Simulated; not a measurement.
# The crystal structure of Sc₄C₃

Sc₄C₃ in the cubic space group I4̄3d, a = 7.207 Å. This is the relaxed structure, by r²SCAN.

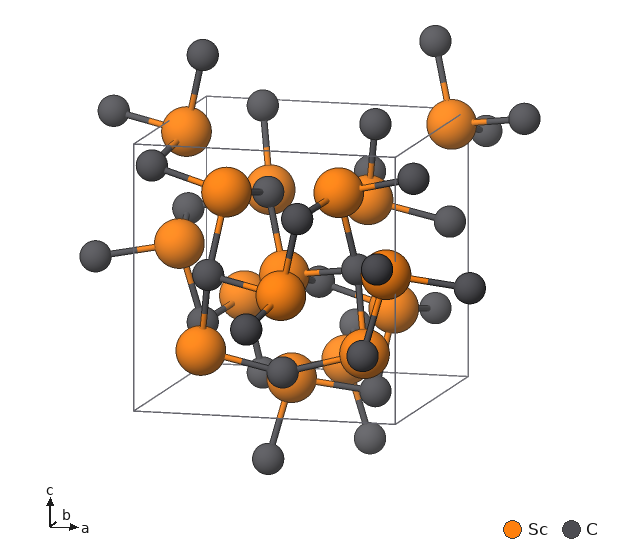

Thin lines mark the conventional cell. Atoms beyond the cell are drawn where they complete the neighbours of those inside.

Around each Sc lie three C, 2.25 Å away. Each C is bound to four Sc. Taken together, the bonds run through the whole crystal in three dimensions.

With 4 formula units in a cell of 374.3 Å³ the density is 3.83 g/cm³. Whether Sc₄C₃ takes this structure at room conditions isn't tested here.

Cost of the run (cell relaxation, r2SCAN, Sc4C3, 14 atoms, k-mesh 5×5×5, cutoff 500 eV): 15 s of wall time on 4 threads of Intel Xeon Platinum 8375C at 2.90GHz (Ice Lake), shared host.
